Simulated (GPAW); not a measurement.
# The Ti K absorption edge of Ti₃AlN with and without a core hole

Ti₃AlN in the cubic space group Pm3̄m; a = 4.117 Å. The nearest neighbours of the Ti atom in question are two N at 2.06 Å. GPAW gave the spectrum, with LDA and dipole transitions into the empty bands. Each line is drawn as a Gaussian of 0.94 eV full width that widens to 3.5 eV at 25 eV.

Both curves are for the same site and scaled to the same mean over the first 20 eV, so a change of the whole doesn't show. Each counts energy from its own Fermi level.

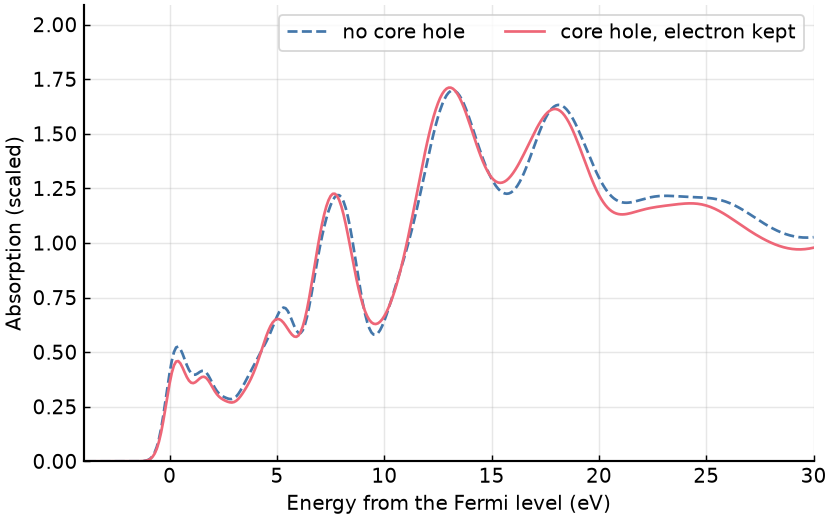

Point by point the curves differ by up to 5 % of the greatest height. In a metal the hole can pull levels below the Fermi level, where they fill and no longer absorb. A strong maximum stays near 13.0 eV. Quadrupole transitions into the 3d states, which add to the pre-edge, are left out. With holes 7.1 Å apart the shape may not be converged with the size of the cell. Whether Ti₃AlN takes this structure at room conditions isn't tested here.

Values given without a source come from calculations.

Run times and hardware (GPAW, LDA, Ti3AlN, cutoff 500 eV), all on 4 MPI ranks of Arm Neoverse V2, shared host:

| run | atoms | k-mesh | spectrum's k-mesh | empty bands | core hole | wall time |
| --- | --- | --- | --- | --- | --- | --- |
| SCF | 5 | 6×6×6 | – | – | – | 19 s |
| core-level spectrum | 5 | 8×8×8 | 6×6×6 | 60 | – | 76 s |
| core-level spectrum | 20 | 4×4×4 | 5×5×5 | 229 | XCH | 14 min |
